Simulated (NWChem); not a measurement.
# B3LYP/def2-SVP (core potential) run of RbBr (SMILES [Br][Rb])

We compute a structure relaxation of RbBr. 

The results are computed with NWChem 7.3.0.

2 further runs of the same task are left out: 2 set aside as unsound or not needed.

**Experimental background.**

From Huber and Herzberg, Constants of Diatomic Molecules, for the gas: bond length 2.94474 Å; harmonic wavenumber 169.46 cm⁻¹.

The results are compared with them further down.

### 1 Starting point

RbBr has 2 atoms, charge 0, and is taken as a singlet. SMILES: `[Br][Rb]`. Geometry: the measured bond length. The run starts from this shape.

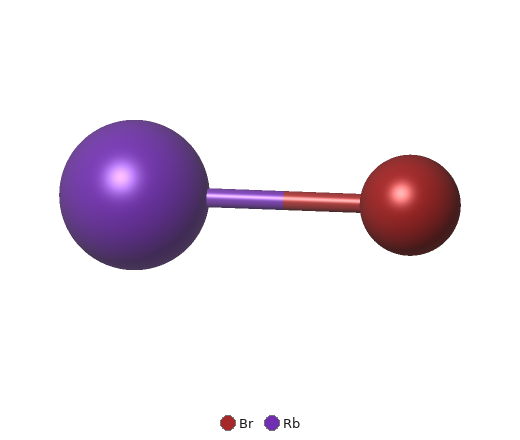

Viewed from a chosen angle; bromine red, rubidium purple.

### 2 A geometry optimisation at B3LYP/def2-SVP (core potential)

Input file test.xyz:

```xyz
2

Br     0.000000     0.000000     0.000000
Rb     0.000000     0.000000     2.944744
```

Input file test.nw:

```
start test
memory 2200 mb
charge 0
geometry units angstrom
   load format xyz test.xyz
end
basis spherical bse
   * library def2-SVP
end
ecp bse
   Rb library def2-SVP
end
dft
   xc b3lyp
   grid fine
   convergence energy 1e-08
   iterations 100
   mulliken
   print low
end
driver
   tight
   maxiter 40
end
task dft optimize
task dft frequencies
```

Run with:

```
nwchem test.nw > test.out
```

The program printed:

```text
[...]
 Group name             C4v
[...]
 d= 0,ls=0.0,diis     1  -2598.0256997854 -2.65D+03  2.43D-02  2.93D-01     1.2
[...]
         Total DFT energy =    -2598.060930947197
[...]
@    0   -2598.06093095  0.0D+00  0.00604  0.00604  0.00000  0.00000      7.5
[...]
         Total DFT energy =    -2598.060974596136
[...]
@    1   -2598.06108750 -1.6D-04  0.00443  0.00443  0.00864  0.01497     14.7
[...]
@    3   -2598.06128494 -1.8D-06  0.00003  0.00003  0.00243  0.00421     24.6
[...]
         Total DFT energy =  -2598.061284968790
[...]
@    4   -2598.06128497 -3.2D-08  0.00000  0.00000  0.00020  0.00035     28.2
[...]
         Total DFT energy =    -2598.061284970463
[...]
         Total DFT energy =  -2598.061284970463
                         DFT ENERGY GRADIENTS
    atom               coordinates                        gradient
                 x          y          z           x          y          z
   1 Br      0.000000   0.000000  -2.920419    0.000000   0.000000  -0.000001
   2 Rb      0.000000   0.000000   2.765842    0.000000   0.000000   0.000001
[...]
@    5   -2598.06128497 -1.7D-09  0.00000  0.00000  0.00000  0.00001     31.8
[...]
      Optimization converged
[...]
@    5   -2598.06128497 -1.7D-09  0.00000  0.00000  0.00000  0.00001     31.8
[...]
 d= 0,ls=0.0,diis     2  -2598.0612849772 -6.37D-12  4.92D-08  1.19D-11    34.5
         Total DFT energy =    -2598.061284977249
      One electron energy =    -3736.774377669482
           Coulomb energy =     1178.512108514738
    Exchange-Corr. energy =      -95.195702225692
 Nuclear repulsion energy =       55.396686403188
[...]
      Total Density - Mulliken Population Analysis
     ---------------------------------------------
    Atom       Charge   Shell Charges
 -----------   ------   -------------------------------------------------------
    1 Br  35    35.61   2.00  2.00  1.99  1.42  0.56  6.00  5.98  2.32  3.33  8.19  1.75  0.06
    2 Rb   9     8.39   0.76  0.56  0.68  0.14 -0.03  5.16  0.85  0.07  0.06  0.13
[...]
 Zero-Point correction to Energy  =    0.242 kcal/mol  (  0.000385 au)
 Thermal correction to Energy     =    2.105 kcal/mol  (  0.003355 au)
 Thermal correction to Enthalpy   =    2.698 kcal/mol  (  0.004299 au)
 Total Entropy                    =   62.363 cal/mol-K
   - Translational                =   41.189 cal/mol-K (mol. weight = 164.8282)
   - Rotational                   =   18.731 cal/mol-K (symmetry #  =        1)
   - Vibrational                  =    2.443 cal/mol-K
 Cv (constant volume heat capacity) =    6.845 cal/mol-K
   - Translational                  =    2.979 cal/mol-K
   - Rotational                     =    1.986 cal/mol-K
   - Vibrational                    =    1.879 cal/mol-K
[...]
 Normal Eigenvalue ||           Projected Infra Red Intensities
  Mode   [cm**-1]  || [atomic units] [(debye/angs)**2] [(KM/mol)] [arbitrary]
 ------ ---------- || -------------- ----------------- ---------- -----------
    1        0.000 ||    0.007044           0.163         6.867       9.203
    2        0.000 ||    0.007044           0.163         6.867       9.203
    3        0.000 ||    0.006629           0.153         6.463       8.661
    4        0.000 ||    0.006629           0.153         6.463       8.661
    5        0.000 ||    0.000000           0.000         0.000       0.000
    6      169.237 ||    0.018579           0.429        18.112      24.273
 ----------------------------------------------------------------------------
[...]
```

Run time: 94 s. Hardware: 1 thread of Intel Xeon Platinum 8259CL at 2.50GHz (Skylake/Cascade Lake), shared host; peak memory 0.16 GiB.

Step by step:

```tsv
step	energy from the first frame kept (eV)
0	0.0000
1	-0.0043
2	-0.0096
3	-0.0096
4	-0.0096
5	-0.0096
```

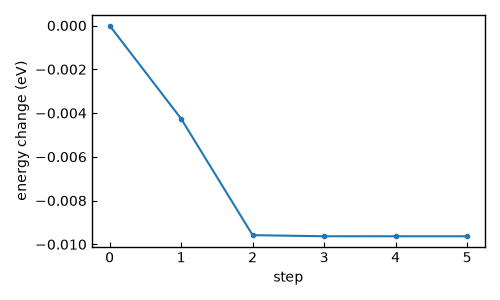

Energy along the run.

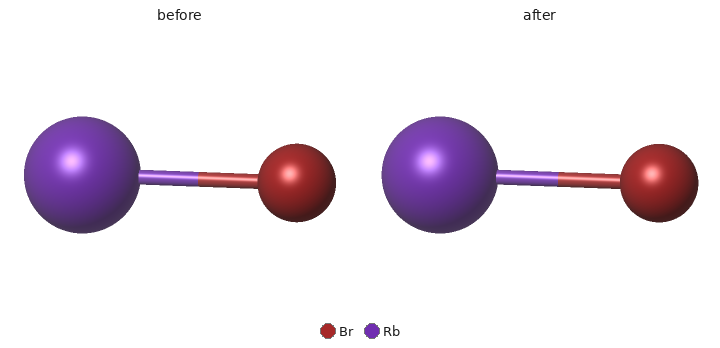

Before and after, at one scale.

After the run. Bond lengths: Br1–Rb2 3.009 Å.

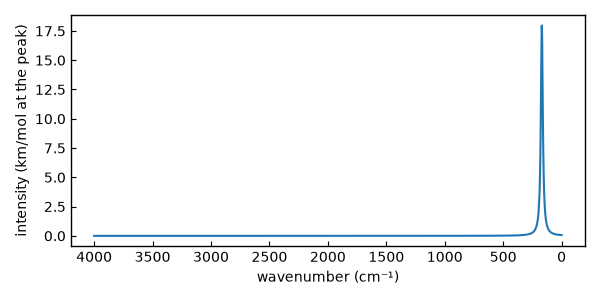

Harmonic infrared spectrum, unscaled, lines broadened by 10 cm⁻¹.

### 3 Results

Level: B3LYP/def2-SVP (core potential).

```
                                                 quantity             value
                                  total energy at the end    -2598.06128 Eh
                                              bond length           3.009 Å
                                      harmonic wavenumber          169 cm⁻¹
                                        zero-point energy        1.0 kJ/mol
ideal-gas entropy at 298.15 K (symmetry number 1 as used)  62.4 cal/(mol K)
```

At the final geometry: Bond lengths: Br1–Rb2 3.009 Å. The one mode is real, so the shape is a minimum at this level. The optimisation took 6 steps and changed the energy by -0.010 eV. The measured bond length is 2.945 Å (Huber and Herzberg, Constants of Diatomic Molecules); the computed value is 0.064 Å (2.2 %) too high. The measured harmonic wavenumber is 169 cm⁻¹ (Huber and Herzberg, Constants of Diatomic Molecules); the computed value is within 1 cm⁻¹.
